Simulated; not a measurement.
# AlP (triplet): one geometry, many settings at distance Al1–P2 = 4.176 Å

Aim: run AlP (triplet) at one geometry under a spread of methods and options, and see what each costs and gives.

Program: an electronic-structure code, Gaussian basis. Level of theory: the settings change from run to run. These are calculated values, not measurements.

19 further runs of the same task are left out: 1 for a known fault of the program, 11 that didn't finish, 7 set aside as unsound or not needed.

**1. What is computed**

The geometry derives from a PBE0/def2-TZVP stationary point (not a proven minimum). One bond is set to the value named and the two fragments are kept rigid.

2 atoms, charge 0, spin multiplicity 3.

Atoms are counted from 1 here; the program's logs count them from 0.

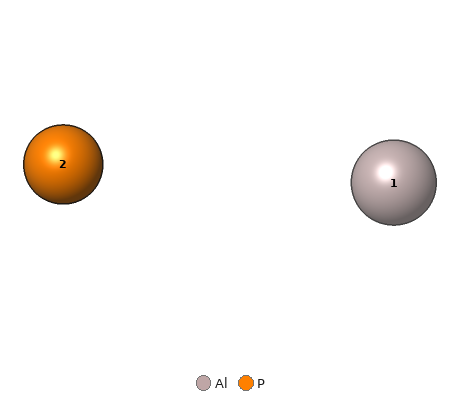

The geometry (aluminium light grey, phosphorus orange); atoms are numbered from 1 in the order of the file.

Coordinates:

```
Al    0.0000    0.0000    0.0000
P     0.0000    0.0000    4.1760
```

**2. BCCD on ROHF/6-31G**

Contents of in.yaml:

```yaml
crystal:
  periodic: [false, false, false]
  atoms:
    - {symbol: Al, position_ang: [0.000000, 0.000000, 0.000000]}
    - {symbol: P, position_ang: [0.000000, 0.000000, 4.176000]}
basis:
  gaussian: {orbitals: 6-31G, point_charges: [{charge: -1.00, position_ang: [4.132, -0.827, 0.772]}]}
magnetization: {spin_polarized: false, initial_magnetization: 2}
correlation: {method: bccd, electrons: all}
output: {forces: true}
```

The run is started by

```
$ dft run in.yaml --threads 1 --pin off --events-out ev --progress --plain --max-ram 2393MiB
```

Output (excerpt; [...] marks lines left out):

```text
Functional definition: HF
  name "HF"
  cite "Fock, Z. Phys. 61, 126 (1930) doi:10.1007/BF01340294"
  parent pbe
[...]
278 factors; integrals over basis functions are off by at most 1.3e-4 eV
[...]
mean field -15850.82797773 eV, -582.5071841044 hartree, gradient 1.9e-6 eV, S^2 2.000000; 15 other end points of the search recorded, 0 dependent functions left out
[...]
determinant -15850.82797773 eV, -582.5071841044 hartree, with singles and doubles -15853.62579140 eV, -582.6100018603 hartree
determinant -15850.10049472 eV, -582.4804495970 hartree, with singles and doubles -15852.28357152 eV, -582.5606761896 hartree
determinant -15850.01061405 eV, -582.4771465432 hartree, with singles and doubles -15852.12865609 eV, -582.5549831525 hartree
determinant -15849.61164246 eV, -582.4624846076 hartree, with singles and doubles -15851.51048336 eV, -582.5322657239 hartree
determinant -15849.15471129 eV, -582.4456926969 hartree, with singles and doubles -15851.05158540 eV, -582.5154015348 hartree
determinant -15850.23293129 eV, -582.4853165511 hartree, with singles and doubles -15853.52608294 eV, -582.6063376419 hartree
determinant -15850.23293129 eV, -582.4853165511 hartree, with singles and doubles -15853.62774189 eV, -582.6100735394 hartree
determinant -15850.82797773 eV, -582.5071841044 hartree, with singles and doubles -15853.62140124 eV, -582.6098405249 hartree
unrestricted determinant -15852.12346294 eV, -582.5547923079 hartree, S^2 2.9081
reference -15850.82797773 eV, -582.5071841044 hartree; 15, 13 occupied and 11, 13 virtual orbitals, 278 factors
second order -1.69613528 eV of doubles, -0.02686946 eV of singles
cycle   1  -2.84601742 eV  change   -5.3e-2 eV  update   9.3e-2
[...]
cycle  40  -2.82411985 eV  change   -2.4e-8 eV  update   2.7e-7
[...]
Total energy: -15853.65209757 eV, -582.6109685945 hartree
Atom 0 at     0.000000     0.000000     0.000000 Å, force     0.263537    -0.052746     0.476132 eV/Å
Atom 1 at     0.000000     0.000000     4.176000 Å, force    -0.051412     0.010290    -0.384540 eV/Å
Dipole moment:     0.251007    -0.050238    -0.557796 e Å
```

It took 10 s on 1 thread of Arm Neoverse V1, shared host.

From the report: correlation -2.8241 eV; largest double amplitude 0.17.

**3. BCCD(T) on ROHF/6-31G**

Contents of in.yaml:

```yaml
crystal:
  periodic: [false, false, false]
  atoms:
    - {symbol: Al, position_ang: [0.000000, 0.000000, 0.000000]}
    - {symbol: P, position_ang: [0.000000, 0.000000, 4.176000]}
basis:
  gaussian: {orbitals: 6-31G}
magnetization: {spin_polarized: false, initial_magnetization: 2}
correlation: {method: bccd_t, electrons: outside_noble_gas, diis_vectors: 4}
accuracy: high
```

Launched as before.

Output (excerpt; [...] marks lines left out):

```text
Functional definition: HF
  name "HF"
  cite "Fock, Z. Phys. 61, 126 (1930) doi:10.1007/BF01340294"
  parent pbe
[...]
495 factors; integrals over basis functions are off by at most 3.4e-9 eV
[...]
mean field -15850.31818849 eV, -582.4884496956 hartree, gradient 2.3e-8 eV, S^2 2.000000; 26 other end points of the search recorded, 0 dependent functions left out
[...]
determinant -15850.31818849 eV, -582.4884496956 hartree, with singles and doubles -15853.19627791 eV, -582.5942175307 hartree
determinant -15849.60364082 eV, -582.4621905529 hartree, with singles and doubles -15851.47514750 eV, -582.5309671549 hartree
determinant -15849.45308805 eV, -582.4566578409 hartree, with singles and doubles -15851.75205367 eV, -582.5411432691 hartree
determinant -15849.45067542 eV, -582.4565691783 hartree, with singles and doubles -15851.67470340 eV, -582.5383006988 hartree
[...]
determinant -15849.82711443 eV, -582.4704030565 hartree, with singles and doubles -15853.17180294 eV, -582.5933180924 hartree
determinant -15849.82711443 eV, -582.4704030565 hartree, with singles and doubles -15853.16350952 eV, -582.5930133149 hartree
unrestricted determinant -15851.84033329 eV, -582.5443874852 hartree, S^2 2.9193
10 core orbitals not correlated: weight in the atoms' cores, before any rotation towards them, 1.000 or more for the frozen orbitals, at most 0.000 for the correlated occupied ones
reference -15850.31818849 eV, -582.4884496956 hartree; 5, 3 occupied and 11, 13 virtual orbitals, 495 factors
second order -1.61012419 eV of doubles, -0.02958803 eV of singles
cycle   1  -2.90057113 eV  change   -6.1e-2 eV  update   8.9e-2
[...]
cycle  57  -2.87153648 eV  change   5.9e-10 eV  update  8.0e-10
perturbative correction -0.02374956 eV, -0.0008727801 hartree
WARN: these amplitudes may be one of several solutions (largest doubles amplitude 0.19, level shift 0.52 eV)
Total energy: -15853.21347453 eV, -582.5948494951 hartree
```

Run time: 5.5 s. Hardware: 1 thread of Arm Neoverse V1, shared host.

From the report: correlation -2.8953 eV; largest double amplitude 0.19. The report flags that the cluster equations may have other roots.

**4. BCCD on ROHF/def2-mTZVP**

Contents of in.yaml:

```yaml
crystal:
  periodic: [false, false, false]
  atoms:
    - {symbol: Al, position_ang: [0.000000, 0.000000, 0.000000]}
    - {symbol: P, position_ang: [0.000000, 0.000000, 4.176000]}
basis:
  gaussian: {orbitals: def2-mTZVP, fitting: {mean_field: def2-universal-jkfit}}
magnetization: {spin_polarized: false, initial_magnetization: 2}
hamiltonian: {pseudopotentials: {relativity: scalar}}
correlation: {method: bccd, electrons: outside_noble_gas}
```

Same command.

Output (excerpt; [...] marks lines left out):

```text
Functional definition: HF
  name "HF"
  cite "Fock, Z. Phys. 61, 126 (1930) doi:10.1007/BF01340294"
  parent pbe
[...]
256 factors; integrals over basis functions are off by at most 8.8e-2 eV
[...]
mean field -15882.03555589 eV, -583.6540414486 hartree, gradient 1.1e-6 eV, S^2 2.000000; 21 other end points of the search recorded, 0 dependent functions left out
[...]
determinant -15882.03555589 eV, -583.6540414486 hartree, with singles and doubles -15886.56375788 eV, -583.8204498022 hartree
determinant -15881.31100026 eV, -583.6274145204 hartree, with singles and doubles -15884.99689874 eV, -583.7628687911 hartree
determinant -15881.04687649 eV, -583.6177081510 hartree, with singles and doubles -15884.53821737 eV, -583.7460125617 hartree
determinant -15880.98939102 eV, -583.6155955988 hartree, with singles and doubles -15884.61127716 eV, -583.7486974594 hartree
[...]
determinant -15882.03555589 eV, -583.6540414486 hartree, with singles and doubles -15886.60336578 eV, -583.8219053658 hartree
determinant -15881.50184701 eV, -583.6344280091 hartree, with singles and doubles -15886.41065105 eV, -583.8148232303 hartree
determinant -15881.50184701 eV, -583.6344280091 hartree, with singles and doubles -15886.61144683 eV, -583.8222023392 hartree
unrestricted determinant -15883.53854005 eV, -583.7092750978 hartree, S^2 2.9232
10 core orbitals not correlated: weight in the atoms' cores, before any rotation towards them, 1.000 or more for the frozen orbitals, at most 0.000 for the correlated occupied ones
reference -15882.03555589 eV, -583.6540414486 hartree; 5, 3 occupied and 29, 31 virtual orbitals, 256 factors
second order -3.04605945 eV of doubles, -0.07836203 eV of singles
cycle   1  -4.65381295 eV  change   -8.6e-2 eV  update   1.2e-1
[...]
cycle  21  -4.66689830 eV  change    1.7e-6 eV  update   3.7e-6
WARN: these amplitudes may be one of several solutions (largest doubles amplitude 0.09, level shift 0.25 eV)
Total energy: -15886.70245419 eV, -583.8255467977 hartree
Relativity: scalar
```

It took 9.5 s on 1 thread of Arm Neoverse V1, shared host.

From the report: correlation -4.6669 eV; largest double amplitude 0.09. The report flags that the cluster equations may have other roots.

**5. CCSDT(Q) on ROHF/6-31G**

Contents of in.yaml:

```yaml
crystal:
  periodic: [false, false, false]
  atoms:
    - {symbol: Al, position_ang: [0.000000, 0.000000, 0.000000]}
    - {symbol: P, position_ang: [0.000000, 0.000000, 4.176000]}
basis:
  gaussian: {orbitals: 6-31G}
magnetization: {spin_polarized: false, initial_magnetization: 2}
hamiltonian: {pseudopotentials: {relativity: none}}
correlation: {method: ccsdt_q, electrons: all}
```

Launched as before.

Output (excerpt; [...] marks lines left out):

```text
Functional definition: HF
  name "HF"
  cite "Fock, Z. Phys. 61, 126 (1930) doi:10.1007/BF01340294"
  parent pbe
[...]
483 factors; integrals over basis functions are off by at most 5.5e-8 eV
[...]
mean field -15850.31818848 eV, -582.4884496951 hartree, gradient 2.7e-6 eV, S^2 2.000000; 22 other end points of the search recorded, 0 dependent functions left out
[...]
determinant -15850.31818848 eV, -582.4884496951 hartree, with singles and doubles -15853.36004103 eV, -582.6002357143 hartree
determinant -15849.60364081 eV, -582.4621905524 hartree, with singles and doubles -15851.64729782 eV, -582.5372935623 hartree
determinant -15849.45308805 eV, -582.4566578405 hartree, with singles and doubles -15851.92389784 eV, -582.5474584256 hartree
determinant -15849.45067542 eV, -582.4565691780 hartree, with singles and doubles -15851.84599610 eV, -582.5445955894 hartree
[...]
determinant -15849.05295123 eV, -582.4419530838 hartree, with singles and doubles -15850.91109108 eV, -582.5102384639 hartree
determinant -15850.31818848 eV, -582.4884496951 hartree, with singles and doubles -15853.32334705 eV, -582.5988872356 hartree
determinant -15849.82711464 eV, -582.4704030642 hartree, with singles and doubles -15853.33521900 eV, -582.5993235217 hartree
determinant -15849.82711464 eV, -582.4704030642 hartree, with singles and doubles -15853.32818026 eV, -582.5990648526 hartree
unrestricted determinant -15851.84033328 eV, -582.5443874847 hartree, S^2 2.9193
reference -15850.31818848 eV, -582.4884496951 hartree; 15, 13 occupied and 11, 13 virtual orbitals, 483 factors
second order -1.79530559 eV of doubles, -0.02976919 eV of singles
cycle   1  -2.22937803 eV  change   -4.7e-1 eV  update   1.5e-1
[...]
cycle   6  -3.08995934 eV  change   -8.2e-7 eV  update   1.2e-6
perturbative correction -0.00316914 eV, -0.0001164636 hartree
WARN: these amplitudes may be one of several solutions (largest doubles amplitude 0.41, level shift 0.52 eV)
Total energy: -15853.41131696 eV, -582.6021200701 hartree
```

It took 87 s on 1 thread of Arm Neoverse V1, shared host; peak memory 1.3 GiB.

From the report: correlation -3.0931 eV; T1 0.068; largest double amplitude 0.41. The report flags that the cluster equations may have other roots.

**6. The runs in one table**

Where basis and cores are those of an earlier FCI/6-31G run (-15853.2408 eV), and the state is the same kind, the miss against it is given. † marks a result that the program doubts.

```tsv
level	correlated	functions	energy (eV)	from FCI (meV)	time
BCCD on ROHF/6-31G (beside a point charge)	all	26	-15853.6521		10 s
BCCD(T) on ROHF/6-31G †	outside noble gas	26	-15853.2135	27.3	5.5 s
BCCD on ROHF/def2-mTZVP (relativity set) †	outside noble gas	44	-15886.7025		9.5 s
CCSDT(Q) on ROHF/6-31G †	all	26	-15853.4113		87 s
```

**7. Outcome**

| quantity | value |
| --- | --- |
| runs | 4 |
| quickest | BCCD(T) on ROHF/6-31G †, 5.5 s |
| slowest | CCSDT(Q) on ROHF/6-31G †, 87 s |

Total energies in different bases, with other cores or another treatment of relativity can't be set against each other. CCSDT(Q) on ROHF/6-31G † took 16 times as long as BCCD(T) on ROHF/6-31G †; the jobs differ in more than the method.
